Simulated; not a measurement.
# TaC (Fm-3m) under biaxial strain in the (001) plane, part 2 of 2

Aim: how do the optical modes of TaC (Fm-3m) shift and split under this strain?

DFT PBEsol, scalar-relativistic, plane waves, PAW; PAW set soft_1.

So far. Step 3 (Tight relaxation): The forces vanish by symmetry and the pressure is 0.000 GPa, within the tolerances set. The cell now holds 10.94 Å³/atom.

The database entry behind the starting cell differs from later determinations by our own check (0.1 to 0.3 % short, probably kX units), so it need not match the best structure at ambient conditions.

### 4. Modes at rest

The force constants come from the linear response of the density to a displacement.

The modes at rest are the reference of the series.

Input file input.yaml:

```yaml
crystal:
  lattice:
    - [0.0, 2.2197614115, 2.2197614115]
    - [2.2197614115, 0.0, 2.2197614115]
    - [2.2197614115, 2.2197614115, 0.0]
  atoms:
    - { symbol: C, position: [0.5, 0.5, 0.5] }
    - { symbol: Ta, position: [0.0, 0.0, 0.0] }
kpoints:
  mp_grid: { grid: [16, 16, 16] }
hamiltonian:
  xc: pbesol
  pseudopotentials: { kind: paw, paw: { folder: soft_1 }, xc_functional: pbe }
scf:
  occupations: { method: methfessel_paxton, width: 0.2 }
output:
  eigenvalues: true
phonons:
  method: dfpt
```

Launch:

```
$ dft run input.yaml --threads 4 --pin off --max-ram 10240MiB --backend cpu --events-out ev --progress --plain --runs-dir out
```

Numbers of over 12 decimals in the logs are rounded to 6 here.

Log:

```text
[...]
Crystal: 2 atoms, lattice volume = 21.875 Å³
Basis set: ecut = 420 eV, 411 PW (Γ), exchange–correlation on 48×48×48 points (8 copies of the dense FFT grid, shifted against one another)
Bands: 13, of which v1, the nominal top of the filled ones, is band 9 counted from 1 (8 counted from 0)
Symmetry: 48 space group operations
k-points: 349 of 4096 (irreducible under 8 space group operations, time reversal used)
[...]
SCF iter   1: F=—  HF=-10056.306548 eV  |F-HF|=—  |Δ(HF+E_count)|=         —  Δρ=1.03e-1  dr2=3.29e0  ethr=3.10e-3  ⟨swp⟩=5.0  Hψ=49128  notcnv=0
automatic band count: the SCF goes on with 17 bands, as 13 were too few: they end inside the smearing window of the response
[...]
SCF iter   2: F=—  HF=-10055.952473 eV  |F-HF|=—  |Δ(HF+E_count)|=   3.54e-1  S|Δr|=    0.00e0  Δρ=7.78e-2  dr2=1.88e0  ethr=3.10e-3  ⟨swp⟩=1.3  Hψ=8827  notcnv=0  defer=123
[...]
SCF iter   8: F=-10055.462641 eV  HF=-10055.462641 eV  |F-HF|=3.64e-12  |Δ(HF+E_count)|=  1.04e-10  S|Δr|=    0.00e0  Δρ=2.46e-7  dr2=7.80e-12  ethr=1.00e-12  ⟨swp⟩=9.4  Hψ=31460  notcnv=0
SCF 1 converged in 8 iterations: F = -10055.462641 eV  dr2 = 7.80e-12
[...]
DFPT response loops at Γ: preconditioner auto → Kerker (q_TF=auto, 2.616 Å⁻¹) (partly filled bands, converged f_vac=0.000); β = 1.00, the filter's whole step (`scf.mixing.beta` (0.50) is not read by the response loops under this deck's `scf.mixing.preconditioner`; to damp them name `kerker` or `kerker_dos`, under which they read `scf.mixing.beta`, and type it under 1.00, their step now; both keys bind the ground state too); Broyden in place of MSR1
SCF converged after 8 iterations
[...]
Free energy (F): -10055.462641 eV
[...]
Internal energy: -10055.465644 eV  (E = F + TS)
E sigma→0 (E₀):  -10055.463392 eV
Entropy (-TS):   0.003003 eV (1.502 meV/atom)
Fermi energy:    19.955782 eV
[...]
--- Band table (eV; the first three rows and the last of 349) ---
  k-point 0: bands = [... 5 lower, 18.6174, 18.6174, 18.6174, 19.5125, 19.5125, 19.5125, 20.6527, 20.6527, ... 4 higher]
  k-point 1: bands = [... 5 lower, 18.0206, 18.3709, 18.3709, 19.1317, 19.1317, 19.8725, 21.5025, 21.5025, ... 4 higher]
  k-point 2: bands = [... 5 lower, 16.9868, 17.5007, 17.5007, 19.2968, 19.2968, 20.2902, 22.8648, 22.8648, ... 4 higher]
  k-point 348: bands = [... 5 lower, 14.6482, 14.9674, 14.9674, 21.6224, 21.6224, 24.1827, 25.0306, 26.5321, ... 4 higher]
--- Phonons (Γ-DFPT): 2 representative perturbations + reference, on 349 of 4096 k-points (Σ response iterations 6) ---
  k mesh reduced under 8 symmetry operations, with k and −k counted as one. Each operation leaves every solved perturbation unchanged. A smaller set is not used because it would not reduce the number of displacements times k-points to solve
  ASR residual: 1.809e-4 → 0.000e0 eV/Å²; symmetrization residual: 4.166e-7 eV/Å²
  ASR residual per site (eV/Å²): 1.81e-4 5.78e-5
  Γ frequencies (cm⁻¹): 0.00 0.00 0.00 564.92 564.92 564.92
  non-analytic LO–TO correction: not included (Born effective charges unavailable; polar crystals: no LO–TO splitting at Γ)
```

Wall time 9.6 s (4 threads of Arm Neoverse V1, shared host); peak memory 0.59 GiB; 35 s of CPU time.

In the SCF lines HF is the Harris–Foulkes energy and dr2 the Hartree energy of the density residual, in eV; the loop may stop once dr2 is under the threshold and the program's other checks hold. Hψ counts applications of the Hamiltonian.

Numbers from this step:

* sum-rule residual before enforcement: 1.81e-4 eV/Å²
* point group: m-3m
* highest optical mode at the zone centre (no LO-TO term): 564.9 cm⁻¹
* lowest optical zone-centre mode: 564.9 cm⁻¹

Patterns of degenerate modes are one choice out of their space. Modes at Γ, with each element's share of the kinetic energy:

```csv
mode,frequency (cm⁻¹),symmetry,C %,Ta %
1,0.0,acoustic,6,94
2,0.0,acoustic,6,94
3,0.0,acoustic,6,94
4,564.9,T1u,94,6
5,564.9,T1u,94,6
6,564.9,T1u,94,6
```

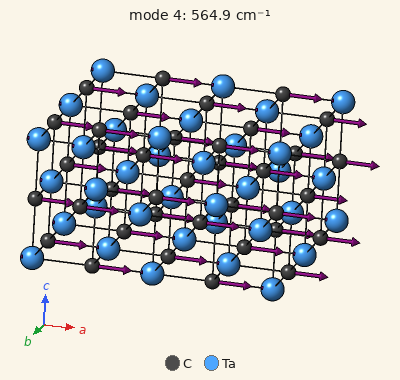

Displacement patterns of mode 4 at Γ; arrows are exaggerated. 2×2×1 conventional cells are drawn. Some periodic images of atoms are drawn too.

Before it was imposed, the acoustic sum rule was missed by 1.8e-4 eV/Å². Small misses are needed for a sound result but don't prove that mesh and cutoff are converged. The lowest optical mode is real, 565 cm⁻¹.

### 5. Relaxation of a member: biaxial strain of +4 % in the (001) plane

The cell takes a biaxial strain of +4 % in the (001) plane. The strained lengths are held, while the rest of the cell and the atoms relax.

input.yaml, the sections that differ from step 4:

```yaml
crystal:
  lattice:
    - [0.0, 2.3085518679, 2.2006396565]
    - [2.3085518679, 0.0, 2.2006396565]
    - [2.3085518679, 2.3085518679, 0.0]
  atoms:
    - { symbol: C, position: [0.5, 0.5, 0.5] }
    - { symbol: Ta, position: [0.0, 0.0, 0.0] }
  conventional_axes: [[-1, 1, 1], [1, -1, 1], [1, 1, -1]]
output:
  forces: true
  stress: true
  eigenvalues: true
relax:
  adjacent_minimum: "off"
  f_tol: 0.001
  max_steps: 60
  cell: { stress_tol: 0.01, fix: [a, b, gamma] }
# kpoints, hamiltonian, scf: as in step 4
# phonons: removed
```

Log:

```text
[...]
Crystal: 2 atoms, lattice volume = 23.456 Å³
Basis set: ecut = 420 eV, 459 PW (Γ), exchange–correlation on 48×48×48 points (8 copies of the dense FFT grid, shifted against one another)
Bands: 13, of which v1, the nominal top of the filled ones, is band 9 counted from 1 (8 counted from 0)
Symmetry: 16 space group operations
[...]
k-points: 349 of 4096
[...]
k-point 348: bands = [... 5 lower, 14.2723, 14.4361, 16.6362, 16.6362, 21.0435, 22.3600, 22.3600, 25.0729]
--- Relaxed structure (4 steps of the walk, 4 accepted, 2 SCFs on fresh bases) ---
[...]
cell:  # Å, volume = 23.3691 Å³
    - [0.0, 2.3085518679, 2.192467]
    - [2.3085518679, 0, 2.192467]
    - [2.3085518679, 2.3085518679, 0]
  atoms:
    - { symbol: C, position: [0.5, 0.5, 0.5] }
    - { symbol: Ta, position: [0, 0, 0] }
[key lines of the parts left out:]
SCF converged after 4 iterations
Free energy (F): -10055.295125 eV
Fermi energy:    18.618434 eV
P = ⅓ Tr σ = -18.0740 GPa (-180.740 kbar)
```

Wall time 10 s (4 threads); peak memory 0.41 GiB.

The steps of the relaxation:

```csv
step,energy less that of the first step (eV),largest force component (eV/Å),pressure (GPa),volume (Å³)
1,0.0000,0.0000,-19.28,23.46
2,-0.0008,0.0000,-17.88,23.36
3,-0.0008,0.0000,-18.08,23.37
4*,-0.0008,0.0000,-18.08,23.37
5,-0.0008,0.0000,-18.07,23.37
6*,-0.0008,0.0000,-18.07,23.37
```

Relaxation steps marked * repeat the geometry before them on a plane-wave basis chosen anew for their cell, so energy and pressure can jump there.

Forces are held to the 16 operations that the run works with; a distortion that breaks them can't arise in this run.

```csv
"conventional cell, symmetrised",before,after,change
a (Å),3.265,3.265,-0.0 %
b (Å),3.265,3.265,-0.0 %
c (Å),4.401,4.385,-0.4 %
volume (Å³/atom),11.73,11.68,-0.4 %
```

The relaxed structure:

```xyz
2
Lattice="0.0000 2.3086 2.1925 2.3086 0.0000 2.1925 2.3086 2.3086 0.0000" Properties=species:S:1:pos:R:3 pbc="T T T"
C     2.3086    2.3086    2.1925
Ta    0.0000    0.0000    0.0000
```

Numbers from this step:

| Property | Result |
| --- | --- |
| pressure | -18.07 GPa |
| volume per atom | 11.68 Å³ |

The forces vanish by symmetry.

### 6. Zone-centre modes of the member: biaxial strain of +4 % in the (001) plane

The zone-centre modes follow for biaxial strain of +4 % in the (001) plane.

input.yaml, the sections that differ from step 5:

```yaml
crystal:
  lattice:
    - [0.0, 2.3085518679, 2.192467256]
    - [2.3085518679, 0.0, 2.192467256]
    - [2.3085518679, 2.3085518679, 0.0]
  atoms:
    - { symbol: C, position: [0.5, 0.5, 0.5] }
    - { symbol: Ta, position: [0.0, 0.0, 0.0] }
output:
  eigenvalues: true
phonons:
  method: dfpt
# kpoints, hamiltonian, scf: as in step 5
# relax: removed
```

Log:

```text
zone centre: on kpoints.mp_grid the ground state, and the responses unless they are solved on pairs of k-points, stand on 621 of the mesh's 4096 k-points, reduced under 8 symmetry operations, with k and −k counted as one. Each operation leaves every solved displacement unchanged or reverses it
[...]
Crystal: 2 atoms, lattice volume = 23.369 Å³
Basis set: ecut = 420 eV, 459 PW (Γ), exchange–correlation on 48×48×48 points (8 copies of the dense FFT grid, shifted against one another)
Bands: 13, of which v1, the nominal top of the filled ones, is band 9 counted from 1 (8 counted from 0)
Symmetry: 16 space group operations
k-points: 621 of 4096 (irreducible under 8 space group operations)
[...]
SCF iter   1: F=—  HF=-10056.110972 eV  |F-HF|=—  |Δ(HF+E_count)|=         —  Δρ=9.73e-2  dr2=3.25e0  ethr=3.10e-3  ⟨swp⟩=5.0  Hψ=87015  notcnv=0
[...]
SCF iter   8: F=-10055.295125 eV  HF=-10055.295125 eV  |F-HF|=1.82e-12  |Δ(HF+E_count)|=  8.91e-11  S|Δr|=    0.00e0  Δρ=2.46e-7  dr2=8.71e-12  ethr=1.00e-12  ⟨swp⟩=9.6  Hψ=56161  notcnv=0
SCF 1 converged in 8 iterations: F = -10055.295125 eV  dr2 = 8.71e-12
[...]
SCF converged after 8 iterations
[...]
Free energy (F): -10055.295125 eV
[...]
Internal energy: -10055.294347 eV  (E = F + TS)
E sigma→0 (E₀):  -10055.294930 eV
Entropy (-TS):   -0.000777 eV (-0.389 meV/atom)
Fermi energy:    18.618432 eV
[...]
--- Band table (eV; the first three rows and the last of 621) ---
  k-point 0: bands = [... 5 lower, 17.1672, 17.1672, 17.7222, 18.0721, 18.0721, 18.3263, 18.8611, 19.3197, ... 4 higher]
  k-point 1: bands = [... 5 lower, 16.7149, 16.9057, 17.2687, 17.7138, 17.9346, 18.5135, 19.6890, 20.1318, ... 4 higher]
  k-point 2: bands = [... 5 lower, 15.7393, 16.1054, 16.4015, 17.8829, 18.0787, 18.8793, 20.9343, 21.4223, ... 4 higher]
  k-point 620: bands = [... 5 lower, 14.2723, 14.4361, 16.6362, 16.6362, 21.0435, 22.3600, 22.3600, 25.0729, ... 4 higher]
[...]
ASR residual: 1.673e-4 → 0.000e0 eV/Å²; symmetrization residual: 8.376e-7 eV/Å²
  ASR residual per site (eV/Å²): 1.49e-4 1.67e-4
  Γ frequencies (cm⁻¹): 0.00 0.00 0.00 427.64 427.64 600.48
[...]
```

Run time: 24 s. Hardware: 4 threads; peak memory 0.84 GiB.

This step gave:

* sum-rule residual before enforcement: 1.67e-4 eV/Å²
* point group: 4/mmm
* highest optical mode at the zone centre (no LO-TO term): 600.5 cm⁻¹
* lowest optical zone-centre mode: 427.6 cm⁻¹

Patterns of degenerate modes are one choice out of their space. The modes at Γ (shares of kinetic energy by element, %):

```csv
mode,frequency (cm⁻¹),symmetry,C %,Ta %
1,0.0,acoustic,6,94
2,0.0,acoustic,6,94
3,0.0,acoustic,6,94
4,427.6,Eu,94,6
5,427.6,Eu,94,6
6,600.5,A2u,94,6
```

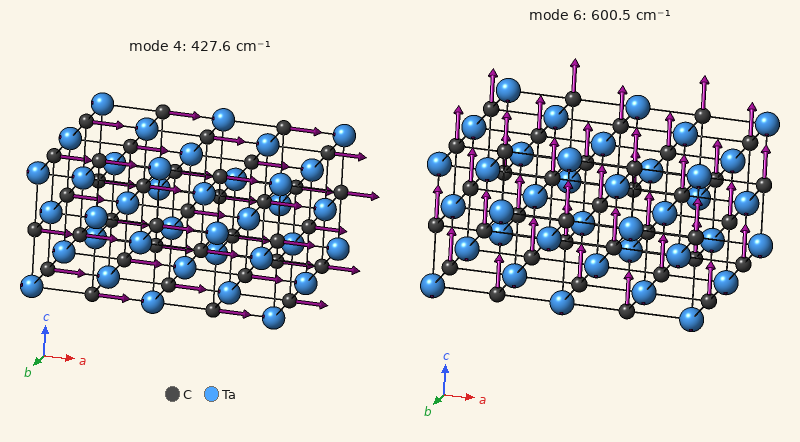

Displacement patterns of modes 4 and 6 at Γ; arrows are exaggerated. 2×2×1 conventional cells are drawn. Some periodic images of atoms are drawn too.

The lowest optical mode is real, 428 cm⁻¹, and the highest lies at 600.5 cm⁻¹.

For the highest optical mode at the zone centre (no LO-TO term), step 4 gave 565 cm⁻¹; this run, with strain 4 %, gives 600 cm⁻¹ (+6 %).

### 7. A member of the series: biaxial strain of -4 % in the (001) plane

The cell takes a biaxial strain of -4 % in the (001) plane. The strained lengths are held, while the rest of the cell and the atoms relax.

input.yaml, the sections that differ from step 6:

```yaml
crystal:
  lattice:
    - [0.0, 2.1309709551, 2.2401530737]
    - [2.1309709551, 0.0, 2.2401530737]
    - [2.1309709551, 2.1309709551, 0.0]
  atoms:
    - { symbol: C, position: [0.5, 0.5, 0.5] }
    - { symbol: Ta, position: [0.0, 0.0, 0.0] }
  conventional_axes: [[-1, 1, 1], [1, -1, 1], [1, 1, -1]]
output:
  forces: true
  stress: true
  eigenvalues: true
relax:
  adjacent_minimum: "off"
  f_tol: 0.001
  max_steps: 60
  cell: { stress_tol: 0.01, fix: [a, b, gamma] }
# kpoints, hamiltonian, scf: as in step 6
# phonons: removed
```

Log:

```text
[...]
Crystal: 2 atoms, lattice volume = 20.345 Å³
Basis set: ecut = 420 eV, 379 PW (Γ), exchange–correlation on 48×48×48 points (8 copies of the dense FFT grid, shifted against one another)
Bands: 13, of which v1, the nominal top of the filled ones, is band 9 counted from 1 (8 counted from 0)
Symmetry: 16 space group operations
[...]
k-points: 349 of 4096
[...]
k-point 348: bands = [... 5 lower, 16.4449, 16.5077, 20.0241, 20.0241, 24.4437, 26.1164, 26.1164, 28.8262]
--- Relaxed structure (3 steps of the walk, 3 accepted, 1 SCFs on fresh bases) ---
[...]
cell:  # Å, volume = 20.4342 Å³
    - [0.0, 2.1309709551, 2.249953]
    - [2.1309709551, 0, 2.249953]
    - [2.1309709551, 2.1309709551, 0]
  atoms:
    - { symbol: C, position: [0.500000, 0.500000, 0.500000] }
    - { symbol: Ta, position: [0, 0, 0] }
[key lines of the parts left out:]
SCF converged after 5 iterations
Free energy (F): -10055.238839 eV
Fermi energy:    21.500885 eV
P = ⅓ Tr σ = 29.5858 GPa (295.858 kbar)
```

The job ended after 6.6 s (4 threads; peak memory 0.4 GiB; 24 s of CPU time).

Step by step:

```csv
step,energy less that of the first step (eV),largest force component (eV/Å),pressure (GPa),volume (Å³)
1,0.0000,0.0000,31.22,20.35
2,-0.0007,0.0000,29.41,20.44
3,-0.0008,0.0000,29.58,20.43
4*,-0.0009,0.0000,29.59,20.43
```

Relaxation steps marked * repeat the geometry before them on a plane-wave basis chosen anew for their cell, so energy and pressure can jump there.

Forces are held to the 16 operations that the run works with; a distortion that breaks them can't arise in this run.

```csv
"conventional cell, symmetrised",before,after,change
a (Å),3.014,3.014,+0.0 %
b (Å),3.014,3.014,+0.0 %
c (Å),4.480,4.500,+0.4 %
volume (Å³/atom),10.17,10.22,+0.4 %
```

The relaxed structure:

```xyz
2
Lattice="0.0000 2.1310 2.2500 2.1310 0.0000 2.2500 2.1310 2.1310 0.0000" Properties=species:S:1:pos:R:3 pbc="T T T"
C     2.1310    2.1310    2.2500
Ta    0.0000    0.0000    0.0000
```

This step gave:

- pressure: 29.59 GPa
- volume per atom: 10.22 Å³

The forces vanish by symmetry.

### 8. Zone-centre modes of the member: biaxial strain of -4 % in the (001) plane

The zone-centre modes follow for biaxial strain of -4 % in the (001) plane.

input.yaml, the sections that differ from step 7:

```yaml
crystal:
  lattice:
    - [0.0, 2.1309709551, 2.2499531533]
    - [2.1309709551, 0.0, 2.2499531533]
    - [2.1309709551, 2.1309709551, 0.0]
  atoms:
    - { symbol: C, position: [0.5, 0.5, 0.5] }
    - { symbol: Ta, position: [0.0, 0.0, 0.0] }
output:
  eigenvalues: true
phonons:
  method: dfpt
# kpoints, hamiltonian, scf: as in step 7
# relax: removed
```

Log:

```text
[...]
Crystal: 2 atoms, lattice volume = 20.434 Å³
Basis set: ecut = 420 eV, 379 PW (Γ), exchange–correlation on 48×48×48 points (8 copies of the dense FFT grid, shifted against one another)
Bands: 13, of which v1, the nominal top of the filled ones, is band 9 counted from 1 (8 counted from 0)
Symmetry: 16 space group operations
k-points: 621 of 4096 (irreducible under 8 space group operations)
[...]
k-point 2: bands = [... 5 lower, 18.2782, 18.6213, 19.0317, 20.6541, 20.8886, 21.8498, 24.0688, 25.0482, ... 4 higher]
  k-point 620: bands = [... 5 lower, 16.4449, 16.5077, 20.0241, 20.0241, 24.4437, 26.1164, 26.1164, 28.8262, ... 4 higher]
[...]
ASR residual: 2.252e-5 → 0.000e0 eV/Å²; symmetrization residual: 3.854e-7 eV/Å²
  ASR residual per site (eV/Å²): 2.25e-5 1.41e-5
  Γ frequencies (cm⁻¹): 0.00 0.00 0.00 488.39 703.77 703.77
[...]
[key lines of the parts left out:]
SCF converged after 8 iterations
Free energy (F): -10055.238839 eV
Fermi energy:    21.500885 eV
```

Wall time 22 s (4 threads); peak memory 0.79 GiB; 83 s of CPU time.

Numbers from this step:

```yaml
sum_rule_residual_before_enforcement: 2.25e-5 eV/Å²
highest_optical_mode_at_the_zone_centre_no_lo_to_term: 703.8 cm⁻¹
lowest_optical_zone_centre_mode: 488.4 cm⁻¹
```

Patterns of degenerate modes are one choice out of their space. The modes at Γ (shares of kinetic energy by element, %):

```csv
mode,frequency (cm⁻¹),symmetry,C %,Ta %
1,0.0,acoustic,6,94
2,0.0,acoustic,6,94
3,0.0,acoustic,6,94
4,488.4,A2u,94,6
5,703.8,Eu,94,6
6,703.8,Eu,94,6
```

The lowest optical mode is real, 488 cm⁻¹, and the highest lies at 703.8 cm⁻¹.

Between step 4 and this run (strain -4 %) the value for the highest optical mode at the zone centre (no LO-TO term) moves from 565 cm⁻¹ to 704 cm⁻¹ (+25 %).

### 9. The series together

The members are set side by side, also those not shown above.

Stress is positive in compression; energies are extrapolated to zero smearing, and E0 is that at rest; the edges not held and the atoms are relaxed in each cell; all runs use 16×16×16 k points and Methfessel-Paxton smearing of 0.2 eV. State of the crystal along the series:

```csv
strain (%),in-plane stress (GPa),free strain along [001] (%),E - E0 (meV/atom)
-4,44.38,1.36,112.4
-3,31.79,0.9186,61.8
-2,20.29,0.5374,26.74
-1,9.633,0.2492,6.468
0,1.04e-4,0,0
1,-8.503,-0.2521,5.976
2,-15.85,-0.5288,23.08
3,-21.98,-0.8614,49.73
4,-27.11,-1.23,84.23
```

Optical modes are counted from below at rest and tracked from member to member by their patterns, and modes that stay within 0.3 cm⁻¹ of each other stand once; labels, where given, are those at rest; the edges not held and the atoms are relaxed in each cell; all runs use 16×16×16 k points and Methfessel-Paxton smearing of 0.2 eV. Optical modes along the series:

```csv
strain (%),"optical mode 1 T1u, doublet (cm⁻¹)","optical mode 2 T1u, singlet (cm⁻¹)"
-4,703.8,488.4
-3,669.6,511.9
-2,635.3,532.3
-1,600.2,550.1
0,564.9,564.9
1,529.5,576.3
2,494.5,585.3
3,460.7,593.2
4,427.6,600.5
```

Value and slope at zero strain of a cubic (a lower polynomial where under five rows exist) through the rows within 2 % of rest. Slopes at rest:

```csv
mode,frequency (cm⁻¹),shift per percent of strain (cm⁻¹),shift per GPa of compressive stress (cm⁻¹)
"optical mode 1 T1u, doublet",564.9,-35.41,3.9
"optical mode 2 T1u, singlet",564.8,13.02,-1.43
```

### 10. Outcome

```
members                                                          : 9
highest optical mode at the zone centre (no LO-TO term), at rest : 564.9 cm⁻¹
biaxial modulus in the (001) plane                               : 908 GPa
optical mode 1 T1u, doublet, shift per percent                   : -35.41 cm⁻¹
optical mode 2 T1u, singlet, shift per percent                   : 13.02 cm⁻¹
```

The stress changes by 9.08 GPa for each percent, a biaxial modulus of 908 GPa in the (001) plane. For each percent the free edge responds with -0.25 %. The strain lowers the symmetry: the level at 564.9 cm⁻¹ splits, into 703.8 and 488.4 cm⁻¹ at -4 %. Within 2 % of rest optical mode 2 T1u, singlet bends away from a straight line, so a single slope holds only near rest. The fastest shift in the table of slopes is -35.4 cm⁻¹ for each percent (optical mode 1 T1u, doublet), or 3.9 cm⁻¹ for each GPa of compressive stress. For small strain, the measured shift of a line that Raman or infrared light can see, divided by its slope, estimates the stress, if the state of stress is of this kind. These are harmonic frequencies at zero temperature: anharmonic shifts, linewidths and thermal expansion are left out. Spin-orbit coupling is left out, which can matter for the heavy elements here. With no gap, or one that is small against the smearing, the frequencies hang on the k mesh and the smearing, most of all near Kohn anomalies. The runs are without spin polarisation, although the cell has an odd electron count. The PAW files were made for PBE; the program adapts parts of them to the functional of the run, but their partial waves stay those of PBE, an approximation that was not tested in this session. Only the zone centre was solved, so an instability at another wavevector cannot show here.

[Logs are printed without paths, hosts, clocks, repeated set-up lines and the standing remarks that a program may print on its own settings, such as how far it seeks lower states.]

[Hosts, paths, dates, database ids (printed as entryN), source tags and the programs' standing remarks are cut or masked in the printed files.]
